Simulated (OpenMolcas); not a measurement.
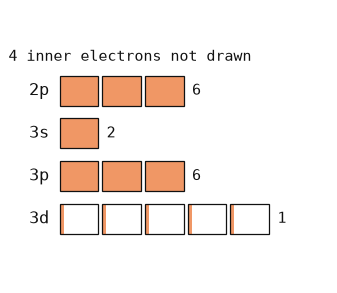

Fig. 1: The outer shells of the leading configuration of the lowest level: a box for each of the 2l + 1 orbitals, shaded by the share of the shell that is filled, with the electron count at the right.

**Multiconfigurational calculation, with input and output: V⁴⁺**

- system: V⁴⁺, among 4 point charges of −1 e at 1.72 Å, tetrahedron (Td), whose field is part of the energies.
- method: state-averaged CASSCF, active space 1 electron in the shell 3d, basis ANO-RCC-VDZP, DKH2 scalar Hamiltonian, spin-orbit coupling by RASSI with atomic mean-field integrals (OpenMolcas)

## Input
```
&GATEWAY
Coord
1

V 0.0 0.0 0.0
Basis=ANO-RCC-VDZP
Group=NoSym
NoMove
AngMom=0.0 0.0 0.0
AMFI
XField
4 Angstrom 0
0.993042 0.993042 0.993042 -1.000000
0.993042 -0.993042 -0.993042 -1.000000
-0.993042 0.993042 -0.993042 -1.000000
-0.993042 -0.993042 0.993042 -1.000000
&SEWARD
&RASSCF
FileOrb=start.orb
Symmetry=1
Spin=2
nActEl=1 0 0
Inactive=9
Ras2=5
CIRoot=5 5 1
SDav=5
CIMx=300
Iter=120 100
PrWF=0.3
OrbListing=Nothing
MaxOrb=0
>>> COPY $Project.JobIph JOB001
&RASSI
NrOfJobIphs=1 5
1 2 3 4 5
IphNames
JOB001
EJob
SpinOrbit
DIPRint=1.0
SOCoupling=1000.0
Subsets=2
Property=9
'ANGMOM' 1 'ANGMOM' 2 'ANGMOM' 3 'MLTPL  1' 1 'MLTPL  1' 2 'MLTPL  1' 3
'AMFI' 1 'AMFI' 2 'AMFI' 3
SOProperty=3
'ANGMOM' 1 'ANGMOM' 2 'ANGMOM' 3
```

The file start.orb holds starting orbitals from an earlier step. A driver script formed the levels outside the program, from RASSI's spin-orbit matrix and the active-space energies, averaged over the components of each term or state.

Run as:
```bash
OMP_NUM_THREADS=1 MOLCAS_MEM=1689 MOLCAS_PROJECT=a pymolcas a.inp > a.log  # once for each step of the input, in one work folder
```

## The program's output (extracts)
```
--- SEWARD ---
Basis set label: V.ANO-RCC...5S4P2D1F.

      Electronic valence basis set:
      ------------------
      Associated Effective Charge  23.000000 au
      Associated Actual Charge     23.000000 au
      Nuclear Model: Point charge

      Shell  nPrim  nBasis  Cartesian Spherical Contaminant
         s      21       5        X
         p      15       4        X
         d      10       2                 X
         f       6       1                 X
                  Relativistic Douglas-Kroll-Hess integrals:
                    - DKH order of Hamiltonian: 2
                    - DKH order of Properties : 0
                  Atomic mean-field integrals
--- RASSCF ---
Wave function specifications:
      -----------------------------

      Number of closed shell electrons          18
      Number of electrons in active shells       1
      Max number of holes in RAS1 space          0
      Max nr of electrons in RAS3 space          0
      Number of inactive orbitals                9
      Number of active orbitals                  5
      Number of secondary orbitals              20
      Spin quantum number                      0.5
      State symmetry                             1
Orbital specifications:
      -----------------------

      Symmetry species                           1
                                                 a
      Frozen orbitals                            0
      Inactive orbitals                          9
      Active orbitals                            5
      RAS1 orbitals                              0
      RAS2 orbitals                              5
      RAS3 orbitals                              0
      Secondary orbitals                        20
      Deleted orbitals                           0
      Number of basis functions                 34
      Number of CSFs                             5
      Number of root(s) required                 5
      Iter CI   SX   CI       RASSCF       Energy    max ROT     max BLB   max BLB  Level Ln srch  Step   QN
          iter iter root      energy       change     param      element    value   shift minimum  type update
 Nr of preliminary CI iterations:   1
        1   1    7    0  -949.33778238    0.00E+00  -3.40E-01*   8  21 1 -5.28E-01*  0.00   0.00    SX    NO
        2   1    6    0  -949.60545336   -2.68E-01*  5.29E-02    7  20 1  8.34E-02*  0.12   0.00    SX    NO
        3   1    5    0  -949.60964036   -4.19E-03*  2.00E-02    8  21 1 -1.04E-02*  0.08   0.00    SX    NO
        4   1    5    0  -949.60992163   -2.81E-04* -6.39E-03    9  22 1  3.92E-03*  0.09   0.00    SX    NO
        5   1    5    0  -949.60995056   -2.89E-05* -1.69E-03    9  22 1 -1.18E-03*  0.09   0.74    QN   YES
        6   1    4    0  -949.60995490   -4.34E-06* -3.15E-04    8  13 1  1.60E-04*  0.09   0.99    QN   YES
        7   1    4    0  -949.60995495   -5.95E-08*  8.14E-05    9  10 1  6.05E-05   0.09   0.79    QN   YES
        8   1    3    0  -949.60995497   -1.25E-08*  8.65E-06    7  11 1  2.13E-05   0.09   1.18    QN   YES
        9   1    3    0  -949.60995497   -5.75E-10   6.79E-07    9  10 1  1.88E-06   0.09   1.06    QN   YES
      Convergence after  9 iterations
       10   1    3    0  -949.60995497   -5.46E-12   6.79E-07    9  22 1 -6.20E-08   0.09   1.06    QN   YES
      Natural orbitals and occupation numbers for root  1
      sym 1:   0.000000   0.000000   0.000000   0.000000   1.000000
      Natural orbitals and occupation numbers for root  2
      sym 1:  -0.000000   0.000000   1.000000   0.000000   0.000000
      Natural orbitals and occupation numbers for root  3
      sym 1:  -0.000000   1.000000   0.000000   0.000000  -0.000000
::    RASSCF root number  1 Total energy:   -949.61486484
::    RASSCF root number  2 Total energy:   -949.61486484
::    RASSCF root number  3 Total energy:   -949.60668172
::    RASSCF root number  4 Total energy:   -949.60668172
::    RASSCF root number  5 Total energy:   -949.60668172
--- RASSI ---
SPIN-FREE ENERGIES:
  (Shifted by EMIN (a.u.) =       -949.6148648424)

 SF State       Relative EMIN(au)   Rel lowest level(eV)    D:o, cm**(-1)      L_eff

     1             0.0000000000        0.0000000000              0.0000         2.0
     2             0.0000000000        0.0000000000              0.0000         2.0
     3             0.0081831237        0.2226741406           1795.9881         2.0
     4             0.0081831237        0.2226741406           1795.9881         2.0
     5             0.0081831237        0.2226741406           1795.9881         2.0
     Dipole printing threshold changed to   1.00000000E+00

++ Dipole transition strengths (spin-free states):
   -----------------------------------------------
     for osc. strength at least  1.00000000E+00

  ( Max oscillator strength is only    1.4415671423230985E-008 )
--
Eigenvalues of complex Hamiltonian:
   -----------------------------------
  (Shifted by EMIN (a.u.) =       -949.6148648424)

 SO State       Relative EMIN(au)   Rel lowest level(eV)    D:o, cm**(-1)     J-value

     1            -0.0002216434        0.0000000000              0.0000         1.4
     2            -0.0002216434        0.0000000000              0.0000         1.7
     3            -0.0002216434        0.0000000000              0.0000         1.1
     4            -0.0002216434        0.0000000000              0.0000         1.9
     5             0.0078675042        0.2201169205           1775.3627         1.3
     6             0.0078675042        0.2201169205           1775.3627         1.3
     7             0.0078675042        0.2201169205           1775.3627         2.0
     8             0.0078675042        0.2201169205           1775.3627         2.0
     9             0.0092576497        0.2579447064           2080.4644         2.0
    10             0.0092576497        0.2579447064           2080.4644         2.0
Weights of the five most important spin-orbit-free states for each spin-orbit state.

 SO State  Total energy (au)           Spin-free states, spin, and weights
 -------------------------------------------------------------------------------------------------------
    1        -0.000222       2 0.5  0.8783    1 0.5  0.0943    5 0.5  0.0150    3 0.5  0.0119    4 0.5  0.0005
    2        -0.000222       1 0.5  0.6532    2 0.5  0.3194    4 0.5  0.0150    3 0.5  0.0122    5 0.5  0.0002
    3        -0.000222       1 0.5  0.5771    2 0.5  0.3955    5 0.5  0.0153    3 0.5  0.0077    4 0.5  0.0044
    4        -0.000222       1 0.5  0.6206    2 0.5  0.3520    4 0.5  0.0167    5 0.5  0.0060    3 0.5  0.0047
    5         0.007868       5 0.5  0.6290    3 0.5  0.1906    4 0.5  0.1529    1 0.5  0.0140    2 0.5  0.0134
    6         0.007868       5 0.5  0.6294    3 0.5  0.1918    4 0.5  0.1513    1 0.5  0.0139    2 0.5  0.0135
    7         0.007868       4 0.5  0.4971    3 0.5  0.4562    5 0.5  0.0194    2 0.5  0.0139    1 0.5  0.0135
    8         0.007868       4 0.5  0.4955    3 0.5  0.4582    5 0.5  0.0189    2 0.5  0.0140    1 0.5  0.0134
    9         0.009258       5 0.5  0.3333    4 0.5  0.3333    3 0.5  0.3333    2 0.5  0.0000    1 0.5  0.0000
   10         0.009258       4 0.5  0.3333    5 0.5  0.3333    3 0.5  0.3333    2 0.5  0.0000    1 0.5  0.0000
 -------------------------------------------------------------------------------------------------------
```

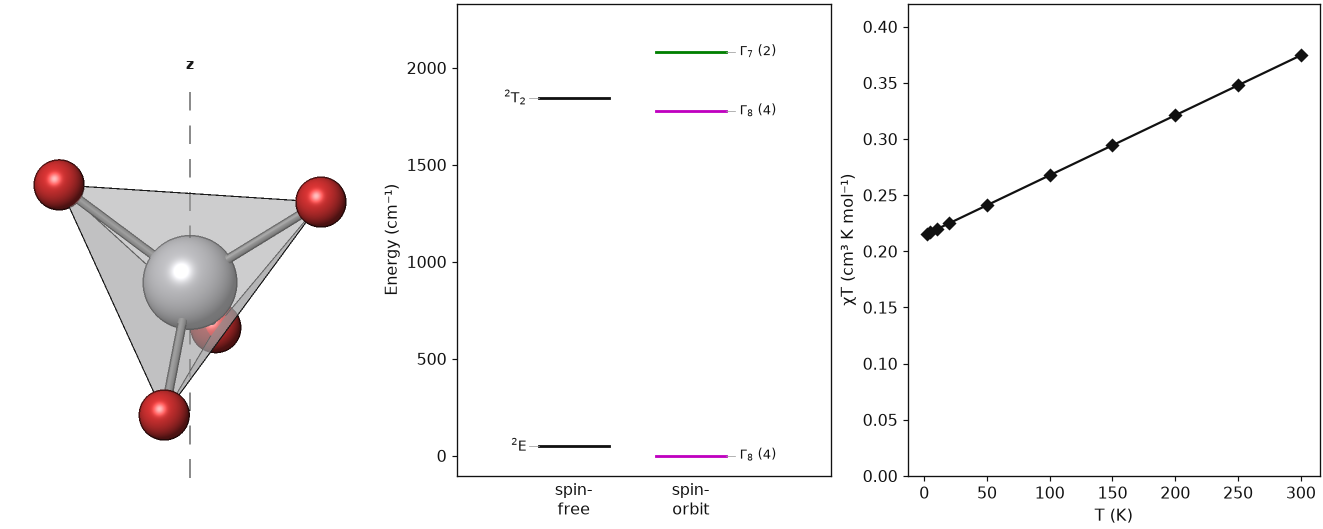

Fig. 2: V⁴⁺ (3d) among 4 point charges of −1 e at 1.72 Å, arranged as: tetrahedron (Td), with its levels and susceptibility. Labels give the representation in O, Td, D4 or D3 as the site allows (double group for half-integer spin) where it could be assigned and, in brackets, the degeneracy; spin-free states, where drawn, share the zero of the spin-orbit levels. Powder susceptibility by Van Vleck's formula. The ground level is Γ₈, 4-fold degenerate, 100 % from states of spin multiplicity 2. The next level lies at 1,780 cm⁻¹ (Γ₈). The lowest spin-free state is ²E, from the free-ion D term; of the same spin there follows at 1,800 cm⁻¹ (²T₂) above it. A ligand-field fit to the spin-free states gives |10Dq| = 1,800 cm⁻¹. χT is 0.215 cm³ K mol⁻¹ at 2 K and 0.374 at 300 K, an effective moment of 1.73 μB.

## Key numbers

- outcome: converged
- energy of the lowest spin-free term: −949.61486 hartree
- energy of the lowest spin-orbit level: −949.61509 hartree
- largest spread among components of a term: 0.0 cm⁻¹
- hardware: 1 thread of Intel Xeon (Sapphire Rapids), 10 GiB of memory available, shared host
- wall time: 2.3 s

## Notes

To bear in mind: point charges lack covalency, field too small at true ligand charges.
